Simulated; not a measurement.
# Single-point calculation of NaVS₂ (part 1 of 2)

System: NaVS₂ (R3m, 8 atoms in the cell).
Method: DFT LDA+U+J, scalar-relativistic, plane waves, PAW, U = 7 eV, J = 0.5 eV on V atom 2 d; U = 7 eV, J = 0.5 eV on V atom 6 d, spin-polarised.

The structure derives from an entry of the Crystallography Open Database. It belongs to a series of runs on one base structure; here: ferromagnetic start, free, natural orbitals of the symmetric run filled by rank. Figures and captions count atoms from 1; the log counts them from 0 in places.

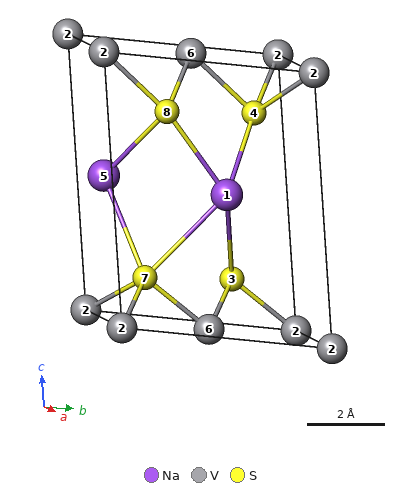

*The input geometry (ball-and-stick view of the reduced cell, seen slightly off an axis; atoms are numbered from 1 in the order of the input).*

**Input file**
```yaml
crystal:
  lattice:
    - [1.67299999, 0.965907, 7.00667088]
    - [-1.67299999, 0.965907, 7.00667088]
    - [0.0, -3.86362798, 14.01334176]
  atoms:
    - { symbol: Na, position: [0.83, 0.83, 0.415] }
    - { symbol: V, position: [0.0, 0.0, 0.0], spin: 2.0 }
    - { symbol: S, position: [0.61, 0.61, 0.305] }
    - { symbol: S, position: [0.4, 0.4, 0.2] }
    - { symbol: Na, position: [0.83, 0.83, 0.915] }
    - { symbol: V, position: [0.0, 0.0, 0.5], spin: 2.0 }
    - { symbol: S, position: [0.61, 0.61, 0.805] }
    - { symbol: S, position: [0.4, 0.4, 0.7] }
basis:
  ecutwfc: 420
  ecutrho_ratio: 4
kpoints:
  mp_grid: { grid: [7, 7, 4] }
hamiltonian:
  xc: lda
  hubbard:
    sites:
      - { site: 1, l: d, u: 7.0, j: 0.5, starting_ns: [{ spin: up, occupation_matrix: s1up }, { spin: down, occupation_matrix: s1down }] }
      - { site: 5, l: d, u: 7.0, j: 0.5, starting_ns: [{ spin: up, occupation_matrix: s5up }, { spin: down, occupation_matrix: s5down }] }
    occupation_matrices:
      s1up:
        matrix:
          - [0.96129, 0.0, -0.08146, -0.03957, 0.0]
          - [0.0, 0.02, 0.0, 0.0, 0.0]
          - [-0.08146, 0.0, 0.2084, -0.36993, 0.0]
          - [-0.03957, 0.0, -0.36993, 0.79031, 0.0]
          - [0.0, 0.0, 0.0, 0.0, 0.02]
      s1down:
        matrix:
          - [0.02, 0.0, 0.0, 0.0, 0.0]
          - [0.0, 0.02, 0.0, 0.0, 0.0]
          - [0.0, 0.0, 0.02, 0.0, 0.0]
          - [0.0, 0.0, 0.0, 0.02, 0.0]
          - [0.0, 0.0, 0.0, 0.0, 0.02]
      s5up:
        matrix:
          - [0.96129, 0.0, -0.08146, -0.03957, 0.0]
          - [0.0, 0.02, 0.0, 0.0, 0.0]
          - [-0.08146, 0.0, 0.2084, -0.36993, 0.0]
          - [-0.03957, 0.0, -0.36993, 0.79031, 0.0]
          - [0.0, 0.0, 0.0, 0.0, 0.02]
      s5down:
        matrix:
          - [0.02, 0.0, 0.0, 0.0, 0.0]
          - [0.0, 0.02, 0.0, 0.0, 0.0]
          - [0.0, 0.0, 0.02, 0.0, 0.0]
          - [0.0, 0.0, 0.0, 0.02, 0.0]
          - [0.0, 0.0, 0.0, 0.0, 0.02]
    ns_hold: { iters: 10 }
scf:
  occupations: { method: gaussian, width: 0.05 }
  lower_state_search: "off"
  max_iter: 150
output:
  forces: true
  stress: true
  eigenvalues: true
  populations: true
  hubbard: { sites: [{ site: 1, l: d }, { site: 5, l: d }] }
  write_density: true
  write_potential: true
  elf: true
  volumetric_format: npy
magnetization:
  spin_polarized: true
```

Run on 4 threads of Arm Neoverse V1, 24 GiB of memory available, shared host.

Launched with:
```bash
dft run input.yaml --threads 4 --pin off --max-ram 6144MiB --backend cpu --events-out ev --progress --plain --runs-dir out
```

**Output**
```
basis.fft_grid_basis auto: the FFT boxes are laid along the combinations [[1, -1, 0], [0, 1, 0], [-1, -1, 1]] of the cell's own vectors, 3.346, 7.268 and 5.795 Å long. The dense box has 24×50×40 points. Along the cell's own vectors, as sized, it would have 50×50×100, 5.21 times as many. Of the 4 symmetry operations that the crystal satisfies within crystal.symmetry.tolerance (time reversal apart; of a slab, those that keep its plane) the dense box along the cell's own vectors carries 4, and the one as laid loses 2 of those. basis.fft_grid_basis: typed keeps the cell's own vectors: state it where this run's energies or levels are differenced outside the engine with another run's, or held beside a run that keeps those vectors. Those combinations have planes normal to reciprocal vector 3, as the cell's own vectors have. Each planar average written beside output.write_density, output.write_potential has a row for each plane of the box: 40. The volumetric files lie along those combinations, not along the cell's own vectors: a cube or XSF file states them, and fields.json those of NumPy files.
Na: projections on atomic orbitals take those of the free atom [He] 2s2 2p6 3s1, of charge +0.00 (hamiltonian.pseudopotentials.projection_atoms); the dataset's partial waves leave at most 1.8e-8 of an orbital's norm unspanned inside its sphere
V: projections on atomic orbitals take those of the free atom [Ne] 3s2 3p6 3d3 4s2, of charge +0.00 (hamiltonian.pseudopotentials.projection_atoms); the dataset's partial waves leave at most 5.8e-7 of an orbital's norm unspanned inside its sphere
S: projections on atomic orbitals take those of the free atom [Ne] 3s2 3p4, of charge +0.00 (hamiltonian.pseudopotentials.projection_atoms); the dataset's partial waves leave at most 1.6e-7 of an orbital's norm unspanned inside its sphere
Engine: dft, aarch64-unknown-linux-gnu
Pseudopotentials: kind: paw
Pseudopotential: Na, paw, valence charge 9, recommended cutoff 420 eV (normal), Na.paw
Pseudopotential: V, paw, valence charge 13, recommended cutoff 420 eV (normal), V.paw
Pseudopotential: S, paw, valence charge 6, recommended cutoff 420 eV (normal), S.paw
Functional definition: SPW92
  exchange = slater_x
  correlation = pw_c
Crystal: 8 atoms, lattice volume = 135.870 Å³
Basis set: ecut = 420 eV, 2665 PW (Γ), FFT grids on a1−a2, a2, −a1−a2+a3
Bands: 44, of which v1, the nominal top of the filled ones, is band 34 counted from 1 (33 counted from 0)
Symmetry: 4 space group operations
Space group: R3m (ITA 160), of the structure as read, at distance tolerance 5.1e-5 Å
Magnetic group: BNS 160.65 (UNI 1295), of the structure as read, at distance tolerance 5.1e-5 Å
k-points: 60 of 196 (time reversal used)
Non-local potential: Na, projectors of the file, l = 0: 3, l = 1: 2, l = 2: 1
Non-local potential: V, projectors of the file, l = 0: 3, l = 1: 2, l = 2: 3, l = 3: 1
Non-local potential: S, projectors of the file, l = 0: 2, l = 1: 2, l = 2: 2
PAW form: soft (Blöchl's): semilocal exchange-correlation on the pseudo side does not see the compensation charge
PAW frozen core: Na, regenerated for the run's functional, and the local potential with it (the file was generated under x = pbe(κ = 0.804, μ = 0.2195149727645171), c = pbe(β = 0.06672455060314922))
PAW frozen core: V, regenerated for the run's functional, and the local potential with it (the file was generated under x = pbe(κ = 0.804, μ = 0.2195149727645171), c = pbe(β = 0.06672455060314922))
PAW frozen core: S, regenerated for the run's functional, and the local potential with it (the file was generated under x = pbe(κ = 0.804, μ = 0.2195149727645171), c = pbe(β = 0.06672455060314922))
PAW one-centre angular grid: Na, 110 points (default); XC on 64 Gauss nodes
PAW one-centre angular grid: V, 590 points (default); XC on 64 Gauss nodes
PAW one-centre angular grid: S, 110 points (default); XC on 64 Gauss nodes
Initial density: superposition of atomic densities (chi_scale 0.1, normalization cell, long waves kept (reshape's long-wave potential 0.35 eV rms))
Starting moments: Σ|m| = 4 μB on 2 of 8 sites
Initial wavefunctions: pseudopotential atomic-orbital guess
Functional: x = slater, c = lda
SCF iter   1: F=—  HF=-12130.512300 eV  |F-HF|=—  |Δ(HF+E_count)|=         —  Δρ=5.17e-2 (↑5.17e-2 ↓2.85e-2)  dr2=9.93e0  dr2_m=6.79e-1  M=4.000 μB ∫|m|=4.065 μB  β_m=0.30  ethr=3.10e-3  ⟨swp⟩=6.7  Hψ=20001  notcnv=0  defer=1
preconditioner: auto → Resta (q_TF=auto, 2.431 Å⁻¹)  ε∞=5.1  [insulator: Δε(μ)=1.117 eV  Ē_g=9.396 eV  σ=0.050 eV  W_gap=1.00  n_scr=34 (ndim 8)  ℏωp=19.1 eV  f_vac=0.000  D(μ)=0.00/eV (n_scr^D=0)  ε∞_Penn≈5.1]
spin=Collinear: Resta preconditioning applied to the charge; magnetization (m = ρ↑ − ρ↓) channel mixes plain (no charge-response kernel on spin).
SCF iter   2: F=—  HF=-12128.999215 eV  |F-HF|=—  |Δ(HF+E_count)|=    1.51e0  Δρ=3.17e-2 (↑3.17e-2 ↓1.88e-2)  dr2=2.80e0  dr2_m=3.13e-1  M=4.000 μB ∫|m|=4.109 μB  β_m=1.00  ethr=3.10e-3  ⟨swp⟩=3.6  Hψ=9979  notcnv=0  defer=605
SCF iter   3: F=—  HF=-12128.481213 eV  |F-HF|=—  |Δ(HF+E_count)|=   5.18e-1  Δρ=1.11e-2 (↑1.11e-2 ↓9.08e-3)  dr2=4.48e-1  dr2_m=4.86e-3  M=4.000 μB ∫|m|=4.187 μB  β_m=1.00  ethr=3.10e-3  ⟨swp⟩=3.2  Hψ=9450  notcnv=0  defer=578
SCF iter   4: F=—  HF=-12128.363750 eV  |F-HF|=—  |Δ(HF+E_count)|=   1.17e-1  Δρ=5.12e-3 (↑5.12e-3 ↓3.04e-3)  dr2=7.96e-2  dr2_m=2.30e-3  M=4.000 μB ∫|m|=4.170 μB  β_m=0.30  ethr=6.58e-4  ⟨swp⟩=3.1  Hψ=10830  notcnv=0  defer=549
SCF iter   5: F=—  HF=-12128.372054 eV  |F-HF|=—  |Δ(HF+E_count)|=   8.30e-3  Δρ=2.19e-3 (↑2.10e-3 ↓2.19e-3)  dr2=2.47e-2  dr2_m=1.65e-4  M=4.000 μB ∫|m|=4.178 μB  β_m=1.00  ethr=1.17e-4  ⟨swp⟩=3.0  Hψ=9080  notcnv=0  defer=553
SCF iter   6: F=—  HF=-12128.380762 eV  |F-HF|=—  |Δ(HF+E_count)|=   8.71e-3  Δρ=9.22e-4 (↑9.22e-4 ↓7.80e-4)  dr2=2.58e-3  dr2_m=3.70e-5  M=4.000 μB ∫|m|=4.170 μB  β_m=0.30  ethr=3.63e-5  ⟨swp⟩=2.0  Hψ=9193  notcnv=0  defer=553
SCF iter   7: F=—  HF=-12128.387274 eV  |F-HF|=—  |Δ(HF+E_count)|=   6.51e-3  Δρ=5.06e-4 (↑4.92e-4 ↓5.06e-4)  dr2=1.28e-3  dr2_m=7.38e-6  M=4.000 μB ∫|m|=4.169 μB  β_m=0.30  ethr=3.80e-6  ⟨swp⟩=2.0  Hψ=9192  notcnv=0  defer=553
Mixer restart at iter 7: flushing history
spin-set hold released at iteration 7 (site moments contracting): the magnetisation degrees of freedom join the quasi-Newton model from the next iteration; the mixer history was flushed
SCF iter   8: F=—  HF=-12128.390265 eV  |F-HF|=—  |Δ(HF+E_count)|=   2.99e-3  Δρ=3.09e-4 (↑2.80e-4 ↓3.09e-4)  dr2=2.79e-4  dr2_m=1.66e-5  M=4.000 μB ∫|m|=4.166 μB  β_m=0.61  ethr=1.88e-6  ⟨swp⟩=2.3  Hψ=7220  notcnv=0  defer=553
SCF iter   9: F=—  HF=-12128.393603 eV  |F-HF|=—  |Δ(HF+E_count)|=   3.34e-3  Δρ=2.89e-4 (↑2.89e-4 ↓2.78e-4)  dr2=5.95e-4  dr2_m=2.80e-6  M=4.000 μB ∫|m|=4.160 μB  β_m=0.54  ethr=4.10e-7  ⟨swp⟩=2.0  Hψ=8807  notcnv=0  defer=553
SCF iter  10: F=—  HF=-12128.393524 eV  |F-HF|=—  |Δ(HF+E_count)|=   7.91e-5  Δρ=6.60e-5 (↑6.60e-5 ↓5.15e-5)  dr2=8.06e-6  dr2_m=3.00e-6  M=4.000 μB ∫|m|=4.159 μB  β_m=0.77  ethr=4.10e-7  ⟨swp⟩=2.0  Hψ=8355  notcnv=0  defer=553
SCF iter  11: F=—  HF=-12128.393533 eV  |F-HF|=—  |Δ(HF+E_count)|=   8.67e-6  Δρ=1.46e-5 (↑1.46e-5 ↓1.45e-5)  dr2=1.23e-6  dr2_m=7.78e-8  M=4.000 μB ∫|m|=4.158 μB  β_m=0.77  ethr=1.19e-8  ⟨swp⟩=2.2  Hψ=6546  notcnv=0  defer=553
Mixer restart at iter 11: flushing history
SCF iter  12: F=—  HF=-12128.403293 eV  |F-HF|=—  |Δ(HF+E_count)|=         —  Δρ=4.20e-5 (↑3.34e-5 ↓4.20e-5)  dr2=1.38e-5  dr2_m=4.99e-8  M=4.000 μB ∫|m|=4.158 μB  β_m=0.77  ethr=1.81e-9  ⟨swp⟩=2.6  Hψ=6978  notcnv=0  defer=553
SCF iter  13: F=—  HF=-12130.405370 eV  |F-HF|=—  |Δ(HF+E_count)|=    2.00e0  Δρ=1.34e-2 (↑1.34e-2 ↓8.77e-3)  dr2=1.12e0  dr2_m=7.27e-3  M=4.000 μB ∫|m|=4.293 μB  β_m=0.06  ethr=1.81e-9  ⟨swp⟩=6.4  Hψ=21916  notcnv=0  defer=528
SCF iter  14: F=—  HF=-12130.403684 eV  |F-HF|=—  |Δ(HF+E_count)|=   1.69e-3  Δρ=1.20e-2 (↑1.20e-2 ↓7.84e-3)  dr2=9.05e-1  dr2_m=5.78e-3  M=4.000 μB ∫|m|=4.293 μB  β_m=0.10  ethr=1.81e-9  ⟨swp⟩=4.4  Hψ=16792  notcnv=0  defer=518
SCF iter  15: F=—  HF=-12130.306398 eV  |F-HF|=—  |Δ(HF+E_count)|=   9.73e-2  Δρ=7.16e-3 (↑7.16e-3 ↓4.62e-3)  dr2=3.29e-1  dr2_m=2.23e-3  M=4.000 μB ∫|m|=4.285 μB  β_m=0.13  ethr=1.81e-9  ⟨swp⟩=5.5  Hψ=18115  notcnv=0  defer=518
SCF iter  16: F=—  HF=-12130.305436 eV  |F-HF|=—  |Δ(HF+E_count)|=   9.62e-4  Δρ=1.84e-3 (↑1.84e-3 ↓1.04e-3)  dr2=9.66e-3  dr2_m=4.36e-4  M=4.000 μB ∫|m|=4.285 μB  β_m=0.46  ethr=1.81e-9  ⟨swp⟩=5.6  Hψ=20234  notcnv=0  defer=530
SCF iter  17: F=—  HF=-12130.496257 eV  |F-HF|=—  |Δ(HF+E_count)|=   1.91e-1  Δρ=2.24e-3 (↑2.24e-3 ↓1.03e-3)  dr2=2.14e-2  dr2_m=7.02e-4  M=4.000 μB ∫|m|=4.343 μB  β_m=0.69  ethr=1.81e-9  ⟨swp⟩=5.2  Hψ=18645  notcnv=0  defer=530
SCF iter  18: F=—  HF=-12130.520037 eV  |F-HF|=—  |Δ(HF+E_count)|=   2.38e-2  Δρ=6.42e-4 (↑4.85e-4 ↓6.42e-4)  dr2=5.35e-4  dr2_m=2.42e-4  M=4.000 μB ∫|m|=4.398 μB  β_m=0.84  ethr=1.81e-9  ⟨swp⟩=5.2  Hψ=18204  notcnv=0  defer=538
SCF iter  19: F=—  HF=-12130.521402 eV  |F-HF|=—  |Δ(HF+E_count)|=   1.36e-3  Δρ=3.68e-4 (↑3.68e-4 ↓2.49e-4)  dr2=2.52e-5  dr2_m=1.16e-4  M=4.000 μB ∫|m|=4.435 μB  β_m=0.92  ethr=1.81e-9  ⟨swp⟩=4.1  Hψ=13902  notcnv=0  defer=538
SCF iter  20: F=—  HF=-12130.521743 eV  |F-HF|=—  |Δ(HF+E_count)|=   3.41e-4  Δρ=2.40e-4 (↑2.40e-4 ↓5.39e-5)  dr2=1.47e-4  dr2_m=1.22e-5  M=4.000 μB ∫|m|=4.459 μB  β_m=0.96  ethr=1.81e-9  ⟨swp⟩=3.6  Hψ=11388  notcnv=0  defer=538
SCF iter  21: F=—  HF=-12130.521736 eV  |F-HF|=—  |Δ(HF+E_count)|=   6.58e-6  Δρ=2.13e-5 (↑2.13e-5 ↓1.58e-5)  dr2=2.53e-6  dr2_m=5.98e-8  M=4.000 μB ∫|m|=4.465 μB  β_m=0.92  ethr=1.81e-9  ⟨swp⟩=3.4  Hψ=11002  notcnv=0  defer=536
SCF iter  22: F=—  HF=-12130.521736 eV  |F-HF|=—  |Δ(HF+E_count)|=   1.82e-8  Δρ=8.11e-6 (↑8.11e-6 ↓7.17e-6)  dr2=2.47e-7  dr2_m=1.54e-8  M=4.000 μB ∫|m|=4.465 μB  β_m=0.96  ethr=1.81e-9  ⟨swp⟩=2.1  Hψ=7531  notcnv=0  defer=534
SCF iter  23: F=-12130.521736 eV  HF=-12130.521736 eV  |F-HF|=6.12e-9  |Δ(HF+E_count)|=   1.02e-7  Δρ=2.32e-6 (↑2.32e-6 ↓1.19e-6)  dr2=8.13e-9  dr2_m=2.13e-9  M=4.000 μB ∫|m|=4.466 μB  ethr=1.47e-10  ⟨swp⟩=13.3  Hψ=35376  notcnv=0
SCF 1 converged in 23 iterations: F = -12130.521736 eV  dr2 = 8.13e-9
  greatest PAW one-centre occupation: 1.000 electrons in one spin orbital (limit 2), on the V atom at site 5 (counted from 0), in its partial waves of l = 0
```

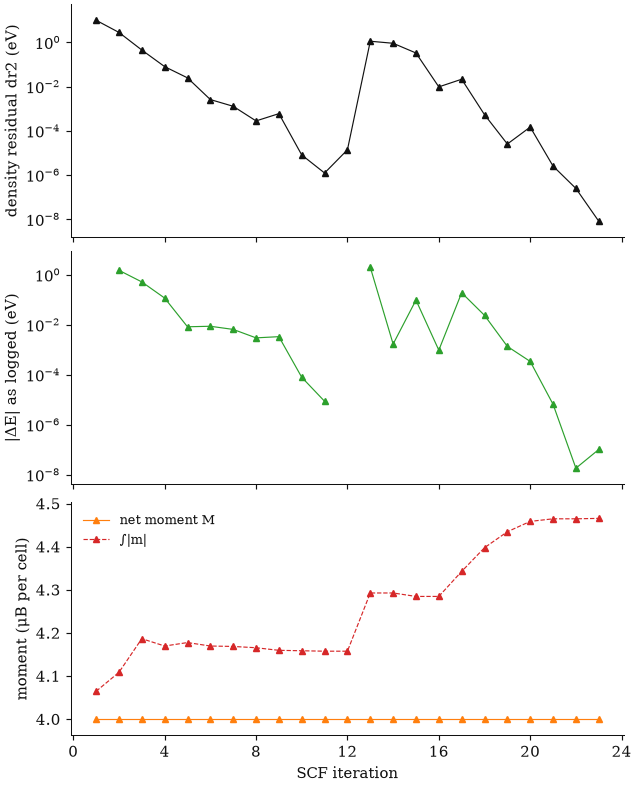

*Convergence of the self-consistent field: density residual dr2, size of the energy change and magnetic moment against the SCF iteration.*

The residual falls unevenly and jumps up by a factor of two or more 5 times on the way down. The net moment stays at 4.0 μB per cell.

The run behind this (8 atoms in its input) needed 68 s of wall time on 4 threads of Arm Neoverse V1. The machine was shared, and the program was a development build.
